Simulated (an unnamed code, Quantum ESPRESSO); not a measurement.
**BeSe (F-43m): third-order response**

Wanted: vibrational spectra of BeSe (F-43m) from linear and non-linear response.

Method: DFT LDA, scalar-relativistic, plane waves, PseudoDojo norm-conserving pseudopotentials, in Quantum ESPRESSO 8.0 development, patched.

The database entry behind the starting cell differs from later determinations by our own check (about 1.3 % short), so it need not match the best structure at ambient conditions.

### 1. The structure

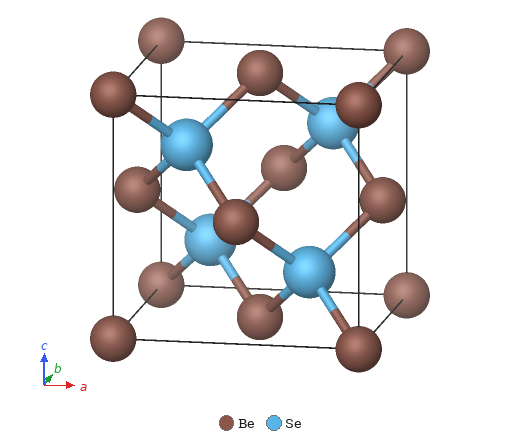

The starting structure, seen slightly off an axis (beryllium brown, selenium blue). This picture shows the conventional cell, with its axes. Bonds to atoms that aren't drawn are left out. Some periodic images of atoms are drawn too.

### 2. A first look

Before anything dear is run, a loose run with smearing shows whether this is a metal and how far the cell is from rest.

probe.in reads:

```
&control
   calculation = 'scf'
   prefix = 'x'
   outdir = './tmp'
   pseudo_dir = './pseudo'
   tprnfor = .true.
   tstress = .true.
   verbosity = 'high'
/
&system
   ibrav = 2
   celldm(1) = 9.58091145
   nat = 2
   ntyp = 2
   ecutwfc = 88.0
   occupations = 'smearing'
   smearing = 'gaussian'
   degauss = 0.01
/
&electrons
   conv_thr = 1.0d-07
   mixing_beta = 0.7
   electron_maxstep = 100
/
ATOMIC_SPECIES
 Be      9.0122  Be.upf
 Se     78.9710  Se.upf
ATOMIC_POSITIONS crystal
 Be     0.000000000   0.000000000   0.000000000
 Se     0.250000000   0.250000000   0.250000000
K_POINTS automatic
 6 6 6 0 0 0
```

Command:

```
OMP_NUM_THREADS=1 mpirun -n 2 pw.x -nk 2 -in probe.in > probe.out
```

The program printed:

```text
[banners, grids, parts of the stress and lines that vanish by symmetry left out]
Program PWSCF v.8.0dev
     bravais-lattice index     =            2
     lattice parameter (alat)  =       9.5809  a.u.
[...]
kinetic-energy cutoff     =      88.0000  Ry
     charge density cutoff     =     352.0000  Ry
     scf convergence threshold =      1.0E-07
[...]
Exchange-correlation= SLA-PW-NOGX-NOGC
                           (   1   4   0   0   0   0   0)
[...]
24 Sym. Ops. (no inversion) found
[...]
(     0          1          0      )
                  (     0          0          1      )
[...]
(  0.0000000  1.0000000  0.0000000 )
                  (  0.0000000  0.0000000  1.0000000 )
[...]
(     1          0         -1      )
                  (     0          0         -1      )
[...]
(  0.0000000  1.0000000  0.0000000 )
[...]
(    -1          0          1      )
                  (    -1          0          0      )
[...]
(  0.0000000  0.0000000  1.0000000 )
                  (  0.0000000 -1.0000000  0.0000000 )
[...]
number of k points=    16  Gaussian smearing, width (Ry)=  0.0100
[...]
End of self-consistent calculation
[...]
the Fermi energy is     8.8669 ev
!    total energy              =    -270.14368390 Ry
[...]
convergence has been achieved in   5 iterations
[...]
atom    1 type  1   force =     0.00000000    0.00000000   -0.00000000
     atom    2 type  2   force =     0.00000000    0.00000000    0.00000000
[...]
Total force =     0.000000     Total SCF correction =     0.000000
[...]
total   stress  (Ry/bohr**3)                   (kbar)     P=        6.83
[...]
XML data file, charge density, pseudopotentials, collected wavefunctions

   JOB DONE.
```

Wall time 4.3 s (2 MPI ranks of Intel Xeon Platinum 8488C (Sapphire Rapids), shared host).

Read from the output:

- volume per atom: 16.29 Å³
- pressure: 0.6830 GPa
- gap on the k-mesh: 2.388 eV

A gap of 2.4 eV opens on this mesh, so the crystal is taken as an insulator; the start stands at 0.68 GPa.

### 3. Relaxing the cell and atoms

The relaxation runs at a cutoff a fifth above that of the response, since stress converges more slowly with the basis than frequencies do. Forces and stress are brought to rest with tight thresholds.

relax.in reads:

```
&control
   calculation = 'vc-relax'
   prefix = 'x'
   outdir = './tmp'
   pseudo_dir = './pseudo'
   tprnfor = .true.
   tstress = .true.
   forc_conv_thr = 2.0d-05
   etot_conv_thr = 1.0d-07
   nstep = 40
/
&system
   ibrav = 2
   celldm(1) = 9.58091145
   nat = 2
   ntyp = 2
   ecutwfc = 106
   occupations = 'fixed'
   nbnd = 12
/
&electrons
   conv_thr = 1.0d-11
   mixing_beta = 0.7
   electron_maxstep = 100
/
&ions
/
&cell
   press_conv_thr = 0.2
/
ATOMIC_SPECIES
 Be      9.0122  Be.upf
 Se     78.9710  Se.upf
ATOMIC_POSITIONS crystal
 Be     0.000000000   0.000000000   0.000000000
 Se     0.250000000   0.250000000   0.250000000
K_POINTS automatic
 8 8 8 0 0 0
```

Command:

```
OMP_NUM_THREADS=1 mpirun -n 2 pw.x -nk 2 -in relax.in > relax.out
```

The program printed:

```text
[banners, grids, parts of the stress and lines that vanish by symmetry left out]
[banner, memory and clock lines left out]
Program PWSCF v.8.0dev

[...]
kinetic-energy cutoff     =     106.0000  Ry
     charge density cutoff     =     424.0000  Ry
     scf convergence threshold =      1.0E-11
[...]
energy convergence thresh.=      1.0E-07
     force convergence thresh. =      2.0E-05
     press convergence thresh. =      2.0E-01
     Exchange-correlation= SLA-PW-NOGX-NOGC
                           (   1   4   0   0   0   0   0)
[...]
24 Sym. Ops. (no inversion) found
[...]
number of k points=    29
[...]
End of self-consistent calculation
[...]
highest occupied, lowest unoccupied level (ev):     7.8843   10.2740
!    total energy              =    -270.14405632 Ry
[...]
convergence has been achieved in   9 iterations
[...]
atom    1 type  1   force =     0.00000000    0.00000000    0.00000000
     atom    2 type  2   force =     0.00000000    0.00000000    0.00000000
     Total force =     0.000000     Total SCF correction =     0.000000
[...]
total   stress  (Ry/bohr**3)                   (kbar)     P=        5.94
[...]
number of bfgs steps    =   0
[...]
CELL_PARAMETERS (alat=  9.58091145)
[...]
ATOMIC_POSITIONS (crystal)
Be               0.0000000000        0.0000000000        0.0000000000
Se               0.2500000000        0.2500000000        0.2500000000
[...]
New effective cutoffs (rho, wfc):  422.34  105.77
[...]
End of self-consistent calculation
[...]
highest occupied, lowest unoccupied level (ev):     7.8414   10.2379
!    total energy              =    -270.14407728 Ry
[...]
convergence has been achieved in   5 iterations
[...]
atom    1 type  1   force =    -0.00000000    0.00000000   -0.00000000
     atom    2 type  2   force =     0.00000000    0.00000000    0.00000000
     Total force =     0.000000     Total SCF correction =     0.000000
[...]
total   stress  (Ry/bohr**3)                   (kbar)     P=        3.33
[...]
number of bfgs steps    =   1
[...]
CELL_PARAMETERS (alat=  9.58091145)
[...]
ATOMIC_POSITIONS (crystal)
Be              -0.0000000000       -0.0000000000        0.0000000000
Se               0.2500000000        0.2500000000        0.2500000000
[...]
New effective cutoffs (rho, wfc):  421.41  105.53
[...]
End of self-consistent calculation
[...]
highest occupied, lowest unoccupied level (ev):     7.7945   10.1983
!    total energy              =    -270.14408687 Ry
[...]
convergence has been achieved in   6 iterations
[...]
atom    1 type  1   force =     0.00000000    0.00000000    0.00000000
     atom    2 type  2   force =    -0.00000000    0.00000000   -0.00000000
     Total force =     0.000000     Total SCF correction =     0.000000
[...]
total   stress  (Ry/bohr**3)                   (kbar)     P=        0.52
[...]
number of bfgs steps    =   2
[...]
CELL_PARAMETERS (alat=  9.58091145)
[...]
ATOMIC_POSITIONS (crystal)
[...]
New effective cutoffs (rho, wfc):  421.24  105.49
[...]
End of self-consistent calculation
[...]
highest occupied, lowest unoccupied level (ev):     7.7859   10.1910
!    total energy              =    -270.14408711 Ry
[...]
convergence has been achieved in   6 iterations
[...]
atom    1 type  1   force =     0.00000000    0.00000000    0.00000000
     atom    2 type  2   force =     0.00000000    0.00000000   -0.00000000
     Total force =     0.000000     Total SCF correction =     0.000000
[...]
total   stress  (Ry/bohr**3)                   (kbar)     P=        0.00
[...]
number of bfgs steps    =   3
[...]
small trust_radius: resetting bfgs history
[...]
CELL_PARAMETERS (alat=  9.58091145)
[...]
ATOMIC_POSITIONS (crystal)
[...]
New effective cutoffs (rho, wfc):  421.24  105.49
[...]
End of self-consistent calculation
[...]
highest occupied, lowest unoccupied level (ev):     7.7859   10.1910
!    total energy              =    -270.14408711 Ry
[...]
convergence has been achieved in   2 iterations
[...]
atom    1 type  1   force =     0.00000000    0.00000000   -0.00000000
     atom    2 type  2   force =     0.00000000    0.00000000    0.00000000
     Total force =     0.000000     Total SCF correction =     0.000000
[...]
total   stress  (Ry/bohr**3)                   (kbar)     P=        0.00
[...]
bfgs converged in   5 scf cycles and   4 bfgs steps
[...]
End of BFGS Geometry Optimization
     Final enthalpy           =    -270.1440871081 Ry
     File ./tmp/x.bfgs deleted, as requested
[...]
CELL_PARAMETERS (alat=  9.58091145)
[...]
ATOMIC_POSITIONS (crystal)
Be               0.0000000000        0.0000000000       -0.0000000000
Se               0.2500000000        0.2500000000        0.2500000000
[...]
Final scf calculation at the relaxed structure.
[...]
kinetic-energy cutoff     =     106.0000  Ry
     charge density cutoff     =     424.0000  Ry
     scf convergence threshold =      1.0E-13
[...]
press convergence thresh. =      2.0E-01
     Exchange-correlation= SLA-PW-NOGX-NOGC
                           (   1   4   0   0   0   0   0)
[...]
24 Sym. Ops. (no inversion) found
[...]
number of k points=    29
[...]
End of self-consistent calculation
[...]
highest occupied, lowest unoccupied level (ev):     7.7859   10.1910
!    total energy              =    -270.14408815 Ry
[...]
convergence has been achieved in  11 iterations
[...]
atom    1 type  1   force =     0.00000000    0.00000000    0.00000000
     atom    2 type  2   force =     0.00000000   -0.00000000    0.00000000
     Total force =     0.000000     Total SCF correction =     0.000000
[...]
total   stress  (Ry/bohr**3)                   (kbar)     P=        0.00
[...]
XML data file, charge density, pseudopotentials, collected wavefunctions
```

The job ended after 39 s (2 MPI ranks; 77 s of CPU time).

Step by step:

| step | energy less that of the first step (eV) | largest force (eV/Å) | pressure (GPa) | volume (Å³) |
| --- | --- | --- | --- | --- |
| 1 | 0.0000 | 0.0000 | 0.59 | 32.58 |
| 2 | -0.0003 | 0.0000 | 0.33 | 32.68 |
| 3 | -0.0004 | 0.0000 | 0.05 | 32.79 |
| 4 | -0.0004 | 0.0000 | 0.00 | 32.81 |
| 5 | -0.0004 | 0.0000 | 0.00 | 32.81 |
| 6 | -0.0004 | 0.0000 | 0.00 | 32.81 |

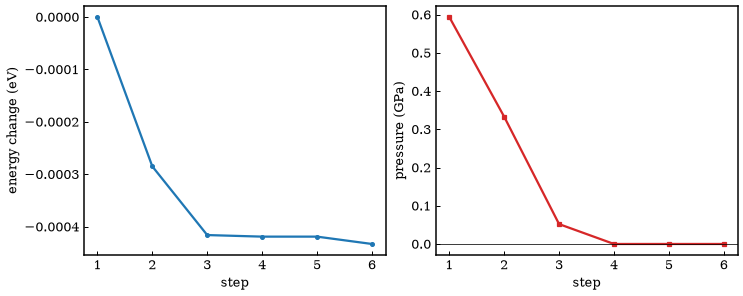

Energy and pressure along the relaxation.

| conventional cell, symmetrised | before | after | change |
| --- | --- | --- | --- |
| a (Å) | 5.070 | 5.082 | +0.2 % |
| b (Å) | 5.070 | 5.082 | +0.2 % |
| c (Å) | 5.070 | 5.082 | +0.2 % |
| volume (Å³/atom) | 16.29 | 16.40 | +0.7 % |

The relaxed structure:

```
CELL_PARAMETERS angstrom
-2.54089 0.00000 2.54089
0.00000 2.54089 2.54089
-2.54089 2.54089 0.00000
ATOMIC_POSITIONS crystal
Be 0.00000 0.00000 0.00000
Se 0.25000 0.25000 0.25000
```

The last row of the table of steps is pw.x's closing run on a basis chosen anew for the final cell, so its energy can jump.

Read from the output:

| Property | Result |
| --- | --- |
| volume per atom | 16.40 Å³ |
| pressure | 0 GPa |
| gap on the k-mesh | 2.405 eV |

The volume changes by +0.7 % from the cell with which this run began.

### 4. Self-consistent run for the response

Perturbation theory inherits every error of the wavefunctions, so the threshold is set near the limit of the arithmetic. With a gap, occupations are fixed, which also allows the response to an electric field.

scf.in reads:

```
&control
   calculation = 'scf'
   prefix = 'x'
   outdir = './tmp'
   pseudo_dir = './pseudo'
   tprnfor = .true.
   tstress = .true.
/
&system
   ibrav = 2
   celldm(1) = 9.6031654
   nat = 2
   ntyp = 2
   ecutwfc = 88.0
   occupations = 'fixed'
   nbnd = 12
/
&electrons
   conv_thr = 1.0d-12
   mixing_beta = 0.7
   electron_maxstep = 100
/
ATOMIC_SPECIES
 Be      9.0122  Be.upf
 Se     78.9710  Se.upf
ATOMIC_POSITIONS crystal
 Be     0.000000000   0.000000000   0.000000000
 Se     0.250000000   0.250000000   0.250000000
K_POINTS automatic
 8 8 8 0 0 0
```

Command:

```
OMP_NUM_THREADS=1 mpirun -n 2 pw.x -nk 2 -in scf.in > scf.out
```

The program printed:

```text
[banners, grids, parts of the stress and lines that vanish by symmetry left out]
[banner, memory and clock lines left out]
Program PWSCF v.8.0dev

[...]
kinetic-energy cutoff     =      88.0000  Ry
     charge density cutoff     =     352.0000  Ry
     scf convergence threshold =      1.0E-12
[...]
Exchange-correlation= SLA-PW-NOGX-NOGC
                           (   1   4   0   0   0   0   0)
[...]
24 Sym. Ops. (no inversion) found
[...]
number of k points=    29
[...]
End of self-consistent calculation
[...]
highest occupied, lowest unoccupied level (ev):     7.7859   10.1910
!    total energy              =    -270.14404856 Ry
[...]
convergence has been achieved in  11 iterations
[...]
atom    1 type  1   force =     0.00000000    0.00000000    0.00000000
     atom    2 type  2   force =     0.00000000    0.00000000    0.00000000
     Total force =     0.000000     Total SCF correction =     0.000000
[...]
total   stress  (Ry/bohr**3)                   (kbar)     P=       -0.06
[...]
XML data file, charge density, pseudopotentials, collected wavefunctions
```

Elapsed: 10 s, on 2 MPI ranks; 20 s of CPU time.

This step gave:

| Item | Value |
| --- | --- |
| pressure | -0.006000 GPa |

The cell stands at -0.0060 GPa, close enough for phonons.

[end of part 1 of 3]

[Host names and launcher messages were left out of these logs when they were recorded.]

[Logs are printed without paths, hosts, clocks, repeated set-up lines and the standing remarks that a program may print on its own settings, such as how far it seeks lower states.]

[Hosts, paths, dates, database ids (printed as entryN), source tags and the programs' standing remarks are cut or masked in the printed files.]
